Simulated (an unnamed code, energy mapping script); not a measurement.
**EuGe3Pt: J from the energies of magnetic orders**

How strongly do the moments of EuGe3Pt couple under PBE+U (3.96 eV)? The plan is to run several orders and fit a Heisenberg model.

Main program and level: unnamed code; PBE with U = 3.96 eV on Eu f, ortho-atomic projectors; plane waves, U on orthogonalised atomic orbitals unless named otherwise, collinear spin, no spin–orbit coupling.

## (1) Set-up

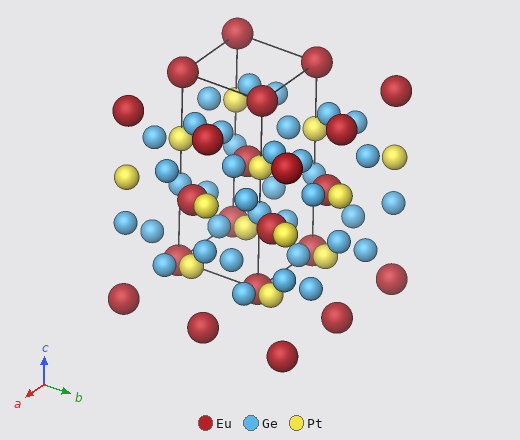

The cell as given, from a free direction (europium red, germanium blue, platinum yellow). 2×2×1 cells are drawn. This picture shows the conventional cell, with its axes. Some periodic images of atoms are drawn too.

The U corrects the self-interaction that lets semilocal functionals spread d and f electrons too far. Its value here is typed, not computed.

## (2) One set of occupation matrices for all orders

A corrected shell can settle in several orbital fillings. One parallel run, with an occupation width a fifth wider than the orders use, therefore is to supply the occupation matrices. All orders start from them.

The input, input.yaml:

```yaml
crystal:
  lattice:
    - [-2.23165, 2.23165, 5.03125]
    - [2.23165, -2.23165, 5.03125]
    - [2.23165, 2.23165, -5.03125]
  atoms:
    - { symbol: Eu, position: [0.0, 0.0, 0.0], spin: 7.0 }
    - { symbol: Ge, position: [0.4045, 0.4045, 0.0] }
    - { symbol: Ge, position: [0.75688, 0.25688, 0.5] }
    - { symbol: Ge, position: [0.25688, 0.75688, 0.5] }
    - { symbol: Pt, position: [0.64751, 0.64751, 0.0] }
magnetization:
  spin_polarized: true
kpoints:
  mp_grid: { grid: [9, 9, 9] }
hamiltonian:
  xc: pbe
  hubbard:
    sites: [{ species: Eu, l: f, u_eff: 3.96 }]
    projectors: ortho-atomic
scf:
  occupations: { method: fermi_dirac, width: 0.12 }
output:
  eigenvalues: true
```

Launch:

```sh
dft run input.yaml --threads 4 --pin off --max-ram 8192MiB --backend cpu --events-out ev --progress --plain --runs-dir out
```

Numbers of over 12 decimals in the logs are rounded to 6 here.

The log of the run:

```text
Engine: dft, aarch64-unknown-linux-gnu
Pseudopotentials: kind: paw
Pseudopotential: Eu, paw, valence charge 17, recommended cutoff 420 eV (normal), Eu.paw
Pseudopotential: Ge, paw, valence charge 14, recommended cutoff 420 eV (normal), Ge.paw
Pseudopotential: Pt, paw, valence charge 18, recommended cutoff 420 eV (normal), Pt.paw
Functional definition: PBE
  parameter kappa = 0.804
  parameter beta = 0.066725
  exchange = pbe_x(kappa = kappa, mu = beta*pi^2/3)
  correlation = pbe_c(beta = beta)
Crystal: 5 atoms, lattice volume = 100.228 Å³
Basis set: ecut = 420 eV, 1977 PW (Γ)
Bands: 52, of which v1, the nominal top of the filled ones, is band 39 counted from 1 (38 counted from 0)
Symmetry: 8 space group operations
Space group: I4mm (ITA 107), of the structure as read, at distance tolerance 4.6e-5 Å
Magnetic group: BNS 107.227 (UNI 887), of the structure as read, at distance tolerance 4.6e-5 Å
k-points: 75 of 729 (time reversal used)
Non-local potential: Eu, projectors of the file, l = 0: 3, l = 1: 2, l = 2: 2, l = 3: 3
Non-local potential: Ge, projectors of the file, l = 0: 2, l = 1: 2, l = 2: 3, l = 3: 1
Non-local potential: Pt, projectors of the file, l = 0: 3, l = 1: 2, l = 2: 2, l = 3: 1
PAW form: soft (Blöchl's): semilocal exchange-correlation on the pseudo side does not see the compensation charge
PAW one-centre angular grid: Eu, 590 points (default); XC on 64 Gauss nodes
PAW one-centre angular grid: Ge, 590 points (default); XC on 64 Gauss nodes
PAW one-centre angular grid: Pt, 590 points (default); XC on 64 Gauss nodes
Initial density: superposition of atomic densities (chi_scale 0.1, normalization cell, long waves kept (reshape's long-wave potential 0.01 eV rms))
Initial wavefunctions: pseudopotential atomic-orbital guess
Functional: x = pbe(κ = 0.804, μ = 0.219515), c = pbe(β = 0.066725)
SCF iter   1: F=—  HF=-34178.655257 eV  |F-HF|=—  |Δ(HF+E_count)|=         —  Δρ=6.19e-2 (↑6.19e-2 ↓5.47e-2)  dr2=2.04e1  dr2_m=4.64e-1  M=6.848 μB ∫|m|=7.025 μB  β_m=0.30  ethr=3.10e-3  ⟨swp⟩=6.2  Hψ=26987  notcnv=0  defer=21
preconditioner: auto → Kerker (q_TF=auto, 2.611 Å⁻¹)  [metal: Δε(μ)=0.015 eV  Ē_g=18.668 eV  σ=0.120 eV  W_gap=0.03  n_scr=32 (ndim 8)  ℏωp=30.4 eV  f_vac=0.000  D(μ)=1.76/eV (n_scr^D=10)]
spin=Collinear: Kerker preconditioning applied to the charge; magnetization (m = ρ↑ − ρ↓) channel mixes plain (no charge-response kernel on spin).
SCF iter   2: F=—  HF=-34176.692467 eV  |F-HF|=—  |Δ(HF+E_count)|=    1.96e0  Δρ=3.80e-2 (↑3.80e-2 ↓2.43e-2)  dr2=3.70e0  dr2_m=3.03e-1  M=6.960 μB ∫|m|=7.125 μB  β_m=0.41  ethr=3.10e-3  ⟨swp⟩=2.6  Hψ=16564  notcnv=0
[...]
SCF iter   4: F=—  HF=-34177.464075 eV  |F-HF|=—  |Δ(HF+E_count)|=   1.53e-5  Δρ=4.65e-5 (↑4.42e-5 ↓4.65e-5)  dr2=3.16e-5  dr2_m=4.05e-8  M=6.938 μB ∫|m|=7.126 μB  β_m=0.67  ethr=2.14e-8  ⟨swp⟩=2.0  Hψ=12993  notcnv=0
SCF iter   5: F=—  HF=-34177.464063 eV  |F-HF|=—  |Δ(HF+E_count)|=   1.16e-5  Δρ=3.04e-5 (↑3.04e-5 ↓1.56e-5)  dr2=2.18e-6  dr2_m=1.91e-7  M=6.938 μB ∫|m|=7.126 μB  β_m=0.81  ethr=2.14e-8  ⟨swp⟩=2.0  Hψ=13011  notcnv=0
SCF iter   6: F=—  HF=-34177.464064 eV  |F-HF|=—  |Δ(HF+E_count)|=   9.68e-7  Δρ=1.93e-5 (↑1.93e-5 ↓8.30e-6)  dr2=5.70e-7  dr2_m=5.63e-8  M=6.938 μB ∫|m|=7.126 μB  β_m=0.91  ethr=2.83e-9  ⟨swp⟩=2.0  Hψ=9382  notcnv=0
SCF iter   7: F=—  HF=-34177.464065 eV  |F-HF|=—  |Δ(HF+E_count)|=   6.05e-7  Δρ=4.05e-6 (↑4.05e-6 ↓1.83e-6)  dr2=3.44e-8  dr2_m=2.83e-9  M=6.938 μB ∫|m|=7.126 μB  β_m=0.95  ethr=7.40e-10  ⟨swp⟩=2.0  Hψ=12967  notcnv=0
SCF iter   8: F=-34177.464065 eV  HF=-34177.464065 eV  |F-HF|=4.31e-9  |Δ(HF+E_count)|=   1.51e-8  Δρ=1.64e-6 (↑1.64e-6 ↓6.82e-7)  dr2=6.13e-9  dr2_m=5.14e-10  M=6.938 μB ∫|m|=7.126 μB  ethr=4.46e-11  ⟨swp⟩=2.4  Hψ=25089  notcnv=0
SCF 1 converged in 8 iterations: F = -34177.464065 eV  dr2 = 6.13e-9
[...]
SCF converged after 19 iterations (11 of them in the search for the orbital order of the open f shells)
Magnetization: 6.9378 μB (41.9689 up, 35.0311 down)
Absolute magnetization: 7.1253 μB (∫|ρ↑−ρ↓|, with the PAW one-centre terms)
Spin contamination: 0.1295 ħ² per cell (⟨S²⟩ above its minimum at these occupations)
Per-site moments (μB) at R_I (Å): [(6.887704, 1.360874), (-0.011187, 1.008681), (-0.014392, 1.026407), (-0.014392, 1.026407), (-0.018704, 1.008681)]
Free energy (F): -34177.464065 eV
Harris-Foulkes:  -34177.464065 eV  (|F-HF|=4.31e-9)
Internal energy: -34177.383610 eV  (E = F + TS)
E sigma→0 (E₀):  -34177.423837 eV
Entropy (-TS):   -0.080455 eV (-16.091 meV/atom)
Fermi energy:    13.765004 eV
--- Per-component energies (eV) ---
  E_band       = -507.297349
  E_kinetic    = 1326.500740
  E_local      = -10370.263052  (includes V_loc(G=0)·N_el)
  E_nonlocal   = 1929.192453
  E_hartree    = 4385.970538
  E_xc         = -668.938650
  E_vxc        = -703.898286  (∫ρ·V_xc dr)
  E_hubbard    = 0.201934  (on-site DFT+U / exact-exchange correction)
  E_vhub       = -13.306421  (the Hubbard potential's part of the band-sum identity)
  E_paw        = -21901.145386  (= ΣΔE_a)
  E_vpaw       = -1447.468863  (= ΣTr[D̂ρ^β])
  E_aug_tail   = 0.001136  (compensation charges beyond the density's cutoff)
  E_ewald      = -8878.903322
  E_smearing   = -0.080455  (= −TS)
  E_closure    = 0.000000  (closes the sum)
  Σ components = -34177.464065   (vs F -34177.464065, Δ=0.00e0)
--- Band table (eV; the first three rows and the last of 150) ---
  k-point 0 ↑: bands = [... 35 lower, 12.4576, 12.5838, 12.5838, 12.6485, 12.6604, 12.6703, 14.2748, 14.2748, ... 9 higher]
  k-point 1 ↑: bands = [... 35 lower, 12.4406, 12.5779, 12.5844, 12.6607, 12.6899, 12.7281, 13.2451, 13.4401, ... 9 higher]
  k-point 2 ↑: bands = [... 35 lower, 12.5513, 12.5652, 12.5860, 12.6376, 12.6632, 12.7181, 12.7657, 13.8400, ... 9 higher]
  k-point 74 ↓: bands = [... 35 lower, 15.7134, 15.7149, 15.9712, 16.3916, 16.4017, 16.5244, 17.7192, 17.7490, ... 9 higher]
Occupation matrices written to <dir>
```

Elapsed: 68 s, on 4 threads of Arm Neoverse V1, shared host; peak memory 1 GiB; 4.4 min of CPU time.

Read from the output:

```
final state                       : ferromagnetic
electrons in the corrected shells : 6.924 e
largest moment                    : 6.888 μB
```

## (3) Run 1 (parallel; cell A, 10 atoms)

The parallel order is the zero of energy for this cell and mesh.

The input, input.yaml:

```yaml
crystal:
  lattice:
    - [2.23165, -2.23165, -5.03125]
    - [2.23165, -2.23165, 5.03125]
    - [-4.4633, -4.4633, 0.0]
  atoms:
    - { symbol: Eu, position: [0.5, 0.5, 0.5], spin: 7.0 }
    - { symbol: Eu, position: [0.0, 0.0, 0.0], spin: 7.0 }
    - { symbol: Ge, position: [0.0955, 0.9045, 0.5] }
    - { symbol: Ge, position: [0.5955, 0.4045, 0.0] }
    - { symbol: Ge, position: [0.99312, 0.50688, 0.25] }
    - { symbol: Ge, position: [0.49312, 0.00688, 0.75] }
    - { symbol: Ge, position: [0.49312, 0.00688, 0.25] }
    - { symbol: Ge, position: [0.99312, 0.50688, 0.75] }
    - { symbol: Pt, position: [0.85249, 0.14751, 0.5] }
    - { symbol: Pt, position: [0.35249, 0.64751, 0.0] }
magnetization:
  spin_polarized: true
kpoints:
  mp_grid: { grid: [5, 5, 5] }
hamiltonian:
  xc: pbe
  hubbard:
    sites:
      - { species: Eu, l: f, u_eff: 3.96 }
      - { site: 0, l: f, u_eff: 3.96, starting_ns: [{ spin: up, occupation_matrix: eu1_major }, { spin: down, occupation_matrix: eu1_minor }] }
      - { site: 1, l: f, u_eff: 3.96, starting_ns: [{ spin: up, occupation_matrix: eu1_major }, { spin: down, occupation_matrix: eu1_minor }] }
    projectors: ortho-atomic
    occupation_matrices:
      eu1_major:
        matrix:
          - [0.988, 0.0, 0.0, 0.0, 0.0, 0.0, 0.0]
          - [0.0, 0.989, 0.0, 0.0, 0.0, -0.004, 0.0]
          - [0.0, 0.0, 0.989, 0.0, 0.0, 0.0, 0.004]
          - [0.0, 0.0, 0.0, 0.99, 0.0, 0.0, 0.0]
          - [0.0, 0.0, 0.0, 0.0, 0.98, 0.0, 0.0]
          - [0.0, -0.004, 0.0, 0.0, 0.0, 0.988, 0.0]
          - [0.0, 0.0, 0.004, 0.0, 0.0, 0.0, 0.988]
      eu1_minor:
        matrix:
          - [0.002, 0.0, 0.0, 0.0, 0.0, 0.0, 0.0]
          - [0.0, 0.001, 0.0, 0.0, 0.0, 0.0, 0.0]
          - [0.0, 0.0, 0.001, 0.0, 0.0, 0.0, 0.0]
          - [0.0, 0.0, 0.0, 0.003, 0.0, 0.0, 0.0]
          - [0.0, 0.0, 0.0, 0.0, 0.002, 0.0, 0.0]
          - [0.0, 0.0, 0.0, 0.0, 0.0, 0.002, 0.0]
          - [0.0, 0.0, 0.0, 0.0, 0.0, 0.0, 0.002]
scf:
  occupations: { method: fermi_dirac, width: 0.1 }
output:
  eigenvalues: true
```

The log of the run:

```text
[...]
Crystal: 10 atoms, lattice volume = 200.456 Å³
Basis set: ecut = 420 eV, 3927 PW (Γ)
Bands: 101, of which v1, the nominal top of the filled ones, is band 77 counted from 1 (76 counted from 0)
Symmetry: 8 space group operations
[...]
k-points: 27 of 125 (time reversal used)
[...]
Starting moments: Σ|m| = 14 μB on 2 of 10 sites
[...]
SCF iter   1: F=—  HF=-68352.923822 eV  |F-HF|=—  |Δ(HF+E_count)|=         —  Δρ=2.08e-1 (↑2.08e-1 ↓1.57e-1)  dr2=1.71e1  dr2_m=5.93e1  M=14.425 μB ∫|m|=15.047 μB  β_m=1.00  ethr=3.10e-3  ⟨swp⟩=6.0  Hψ=18357  notcnv=0  defer=6
[...]
SCF iter   5: F=—  HF=-68352.198065 eV  |F-HF|=—  |Δ(HF+E_count)|=    3.83e0  Δρ=2.59e-3 (↑2.26e-3 ↓2.59e-3)  dr2=9.38e-3  dr2_m=7.63e-3  M=13.896 μB ∫|m|=14.272 μB  β_m=0.30  ethr=8.70e-5  ⟨swp⟩=2.5  Hψ=9809  notcnv=0  defer=516
[...]
spin-set hold released at iteration 5 (site moments contracting): the magnetisation degrees of freedom join the quasi-Newton model from the next iteration; the mixer history was flushed
SCF iter   6: F=—  HF=-68353.517074 eV  |F-HF|=—  |Δ(HF+E_count)|=    1.32e0  Δρ=3.04e-3 (↑2.69e-3 ↓3.04e-3)  dr2=6.18e-3  dr2_m=1.31e-2  M=13.888 μB ∫|m|=14.260 μB  β_m=0.62  ethr=6.09e-6  ⟨swp⟩=2.5  Hψ=11056  notcnv=0  defer=516
[...]
SCF iter  14: F=-68354.914895 eV  HF=-68354.914895 eV  |F-HF|=2.70e-8  |Δ(HF+E_count)|=   2.40e-9  Δρ=1.74e-6 (↑1.74e-6 ↓1.70e-6)  dr2=3.49e-8  dr2_m=1.10e-9  M=13.883 μB ∫|m|=14.252 μB  ethr=6.49e-11  ⟨swp⟩=11.0  Hψ=25226  notcnv=0
SCF 1 converged in 14 iterations: F = -68354.914895 eV  dr2 = 3.49e-8
[...]
SCF converged after 14 iterations
Magnetization: 13.8825 μB (83.9413 up, 70.0587 down)
Absolute magnetization: 14.2510 μB (∫|ρ↑−ρ↓|, with the PAW one-centre terms)
[...]
Per-site moments (μB) at R_I (Å): [(6.888673, 1.360874), (6.888673, 1.360874), (-0.011010, 1.008681), (-0.011010, 1.008681), (-0.013632, 1.026407), (-0.013632, 1.026407), (-0.013632, 1.026407), (-0.013632, 1.026407), (-0.019507, 1.008681), (-0.019507, 1.008681)]
Free energy (F): -68354.914895 eV
[...]
Internal energy: -68354.807534 eV  (E = F + TS)
E sigma→0 (E₀):  -68354.861215 eV
Entropy (-TS):   -0.107361 eV (-10.736 meV/atom)
Fermi energy:    13.755713 eV
[...]
--- Specified on-site occupations, and those of the state reported ---
  electrons in the specified blocks: 13.8500 specified, 13.8509 found
  site 0 (l=f) ↑: largest change of an orbital's occupation 0.0007; electrons 6.9120 specified, 6.9117 found; spectral distance 0.0007
[...]
site 0 (l=f) ↓: largest change of an orbital's occupation 0.0007; electrons 0.0130 specified, 0.0138 found; spectral distance 0.0006
[...]
--- Band table (eV; the first three rows and the last of 54) ---
  k-point 0 ↑: bands = [... 73 lower, 12.5880, 12.5883, 12.6034, 12.6127, 12.6322, 12.6507, 12.6550, 12.6621, ... 20 higher]
  k-point 1 ↑: bands = [... 73 lower, 12.5835, 12.5884, 12.6040, 12.6229, 12.6260, 12.6523, 12.6654, 12.6850, ... 20 higher]
  k-point 2 ↑: bands = [... 73 lower, 12.5837, 12.5907, 12.5955, 12.6106, 12.6611, 12.6639, 12.6639, 12.6680, ... 20 higher]
  k-point 26 ↓: bands = [... 73 lower, 15.4728, 16.2723, 16.4752, 16.8017, 16.8547, 17.3116, 17.6180, 18.1822, ... 20 higher]
Occupation matrices written to <dir>
```

The job ended after 57 s (4 threads; peak memory 1.4 GiB; 3.7 min of CPU time).

Spin moment in the sphere by atom:

| atom | spin moment in the sphere (μB) |
| --- | --- |
| Eu1 | 6.89 |
| Eu2 | 6.89 |
| Ge3 | -0.01 |
| Ge4 | -0.01 |
| Ge5 | -0.01 |
| Ge6 | -0.01 |
| Ge7 | -0.01 |
| Ge8 | -0.01 |
| Pt9 | -0.02 |
| Pt10 | -0.02 |

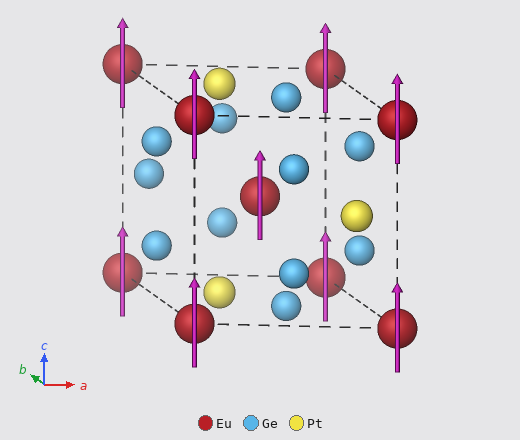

Spin moment in the sphere as arrows, the longest 6.89 μB. Up and down stand for the sign. Arrows give size and sign along the axis of quantisation, drawn up and down the page. Some periodic images of atoms are drawn too.

The run ends ferromagnetic.

## (4) Compensated +− start in cell A (10 atoms)

This order reverses 4 of the 4 neighbours at 4.46 Å, 4 of the 8 neighbours at 5.94 Å and 0 of the 4 neighbours at 6.31 Å, counted for an average magnetic atom.

Changes to input.yaml since step 3:

```diff
@@ -7,3 +7,3 @@
     - { symbol: Eu, position: [0.5, 0.5, 0.5], spin: 7.0 }
-    - { symbol: Eu, position: [0.0, 0.0, 0.0], spin: 7.0 }
+    - { symbol: Eu, position: [0.0, 0.0, 0.0], spin: -7.0 }
     - { symbol: Ge, position: [0.0955, 0.9045, 0.5] }
@@ -26,3 +26,3 @@
       - { site: 0, l: f, u_eff: 3.96, starting_ns: [{ spin: up, occupation_matrix: eu1_major }, { spin: down, occupation_matrix: eu1_minor }] }
-      - { site: 1, l: f, u_eff: 3.96, starting_ns: [{ spin: up, occupation_matrix: eu1_major }, { spin: down, occupation_matrix: eu1_minor }] }
+      - { site: 1, l: f, u_eff: 3.96, starting_ns: [{ spin: up, occupation_matrix: eu1_minor }, { spin: down, occupation_matrix: eu1_major }] }
     projectors: ortho-atomic
```

The log of the run:

```text
[...]
Crystal: 10 atoms, lattice volume = 200.456 Å³
Basis set: ecut = 420 eV, 3927 PW (Γ)
Bands: 101, of which v1, the nominal top of the filled ones, is band 77 counted from 1 (76 counted from 0)
Symmetry: 4 space group operations
[...]
k-points: 27 of 125 (time reversal used)
[...]
Starting moments: Σ|m| = 14 μB on 2 of 10 sites
Starting magnetic order: antiferromagnet; a translation exchanges its spin sublattices: spin-degenerate at every k-point
[...]
the translation (0.5, 0.5, 0.5) carries every atom to within crystal.symmetry.tolerance of an atom of its element with the starting moment reversed, but both spin channels are solved: the dense FFT box has an odd point count along it
SCF iter   1: F=—  HF=-68353.024788 eV  |F-HF|=—  |Δ(HF+E_count)|=         —  Δρ=1.84e-1 (↑1.84e-1 ↓1.84e-1)  dr2=1.72e1  dr2_m=5.93e1  M=-0.000 μB ∫|m|=14.984 μB  β_m=1.00  ethr=3.10e-3  ⟨swp⟩=5.6  Hψ=18451  notcnv=0  defer=98
[...]
SCF iter  15: F=-68354.915510 eV  HF=-68354.915510 eV  |F-HF|=4.66e-8  |Δ(HF+E_count)|=   3.11e-9  Δρ=2.99e-6 (↑1.98e-6 ↓2.99e-6)  dr2=3.37e-8  dr2_m=5.51e-9  M=-0.000 μB ∫|m|=14.221 μB  ethr=6.49e-11  ⟨swp⟩=13.1  Hψ=24593  notcnv=0
SCF 1 converged in 15 iterations: F = -68354.915510 eV  dr2 = 3.37e-8
[...]
SCF converged after 15 iterations
Magnetization: -0.0000 μB (77.0000 up, 77.0000 down)
Absolute magnetization: 14.2237 μB (∫|ρ↑−ρ↓|, with the PAW one-centre terms)
[...]
Per-site moments (μB) at R_I (Å): [(6.894995, 1.360874), (-6.895004, 1.360874), (0.00147953, 1.008681), (-0.0014797, 1.008681), (-4.642397762381956e-8, 1.026407), (-4.6423977788926985e-8, 1.026407), (-4.64239781755026e-8, 1.026407), (-4.6423977809035594e-8, 1.026407), (-0.0043819, 1.008681), (0.00438248, 1.008681)]
Free energy (F): -68354.915510 eV
[...]
Internal energy: -68354.807608 eV  (E = F + TS)
E sigma→0 (E₀):  -68354.861559 eV
Entropy (-TS):   -0.107902 eV (-10.790 meV/atom)
Fermi energy:    13.760058 eV
[...]
--- Specified on-site occupations, and those of the state reported ---
  electrons in the specified blocks: 13.8500 specified, 13.8507 found
[...]
--- Band table (eV; the first three rows and the last of 54) ---
  k-point 0 ↑: bands = [... 73 lower, 12.6356, 12.6455, 12.6732, 14.1858, 14.1877, 14.6837, 14.8487, 15.9908, ... 20 higher]
  k-point 1 ↑: bands = [... 73 lower, 12.6501, 12.6681, 12.6887, 13.2826, 13.4769, 15.0803, 15.7161, 16.0059, ... 20 higher]
  k-point 2 ↑: bands = [... 73 lower, 12.6415, 12.6665, 12.7254, 12.7508, 13.5124, 15.0870, 15.3944, 15.6715, ... 20 higher]
  k-point 26 ↓: bands = [... 73 lower, 12.8828, 13.2043, 13.2910, 13.5667, 14.1302, 14.9952, 14.9985, 15.3356, ... 20 higher]
Occupation matrices written to <dir>
```

Wall time 56 s (4 threads); peak memory 1.4 GiB.

Spin moment in the sphere by atom:

| atom | spin moment in the sphere (μB) |
| --- | --- |
| Eu1 | 6.89 |
| Eu2 | -6.89 |
| Ge3 | 0.00 |
| Ge4 | 0.00 |
| Ge5 | 0.00 |
| Ge6 | 0.00 |
| Ge7 | 0.00 |
| Ge8 | 0.00 |
| Pt9 | 0.00 |
| Pt10 | 0.00 |

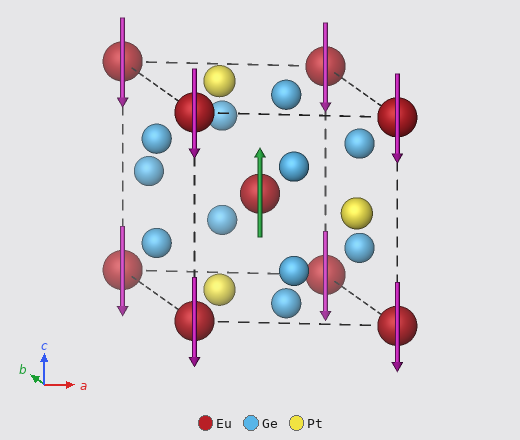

Spin moment in the sphere as arrows, the longest 6.89 μB. Up and down stand for the sign. Arrows give size and sign along the axis of quantisation, drawn up and down the page. The two directions have two colours. Some periodic images of atoms are drawn too.

The run ends antiferromagnetic, 0.17 meV a magnetic atom below the parallel order of its cell (energies taken at zero occupation width, not the printed F).

(Part 1 of 3 ends here.)

[Logs and program files are shortened in this print: banners, set-up blocks, solver, clock and traceback lines can be left out without a mark of their own.]

[Logs are printed without paths, hosts, clocks, repeated set-up lines and the standing remarks that a program may print on its own settings, such as how far it seeks lower states.]

[Hosts, paths, dates, database ids (printed as entryN), source tags and the programs' standing remarks are cut or masked in the printed files.]

[Where a cell is said to come from a database of computed structures, the database is the Materials Project.]
